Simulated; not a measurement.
# InP: crystal structure

InP (space group P6₃mc, No. 186), with a = 4.111 Å and c = 6.754 Å. The picture shows the structure after relaxing cell and atoms with LDA.

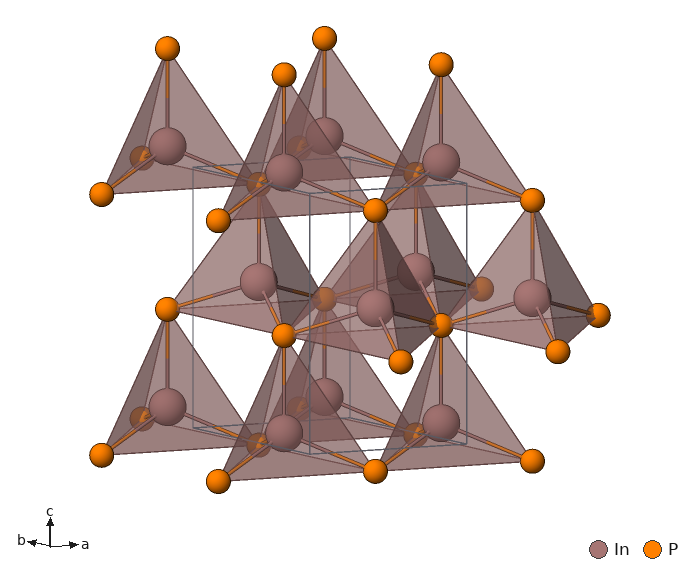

The In atoms sit inside the shaded polyhedra. The frame is the conventional cell. Atoms beyond the cell are drawn where they complete the neighbours of those inside.

Around each In lie four P, at the corners of a tetrahedron, 2.52–2.53 Å away. The InP₄ tetrahedra share corners with one another. Each P is bound to four In. Taken together, the bonds run through the whole crystal in three dimensions.

With 2 formula units in a cell of 98.9 Å³ the density is 4.90 g/cm³.

Run time: 3.1 s on 8 threads of Arm Neoverse V2, shared host (cell relaxation, LDA, InP, 4 atoms, k-mesh 9×9×6, cutoff 420 eV).
